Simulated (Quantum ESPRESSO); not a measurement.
# Bands of LiCl along high-symmetry lines

LiCl, cubic, space group Fm3̄m (No. 225); a = 5.143 Å. The bands below were calculated in Quantum ESPRESSO with the PBE functional (a plane-wave cutoff of 898 eV). Dots are the computed points. Zero is the top of the valence band.

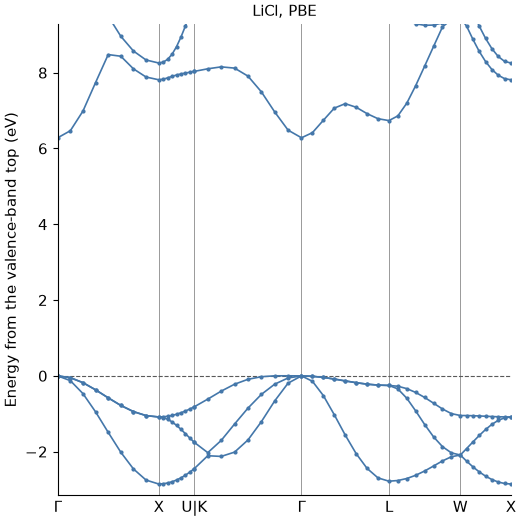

On the lines shown, the highest filled state is between Γ and K (about 13 % of the way from Γ), the lowest empty one at Γ. The gap is 6.28 eV, only 2 meV less than the smallest vertical one. The uppermost set of filled bands, three in number, spans 2.9 eV on these lines. PBE as a rule gives too small a gap, so the measured one is probably larger.

```
point  highest filled (eV)  lowest empty (eV)  difference (eV)
    Γ                 0.00               6.28             6.28
    X                −1.09               7.81             8.90
    U                −0.82               8.04             8.85
    K                −0.82               8.04             8.85
    L                −0.25               6.74             6.99
    W                −1.05               9.46            10.50
```

Some of these levels lie outside the frame of the plot.

Measured cost of this study's runs, whether or not they are used above (Quantum ESPRESSO's pw.x, PBE, LiCl, 2 atoms, cutoff 66 Ry), all on 4 MPI ranks of Arm Neoverse V1, shared host:

| run | k-mesh | wall time |
| --- | --- | --- |
| SCF | 8×8×8 | 3.4 s |
| bands at fixed density | – | 2.8 s |

Each time is that of one step. Some steps read the files of earlier runs, which need not all be listed here.

[This study's Quantum ESPRESSO runs used version 7.5.]
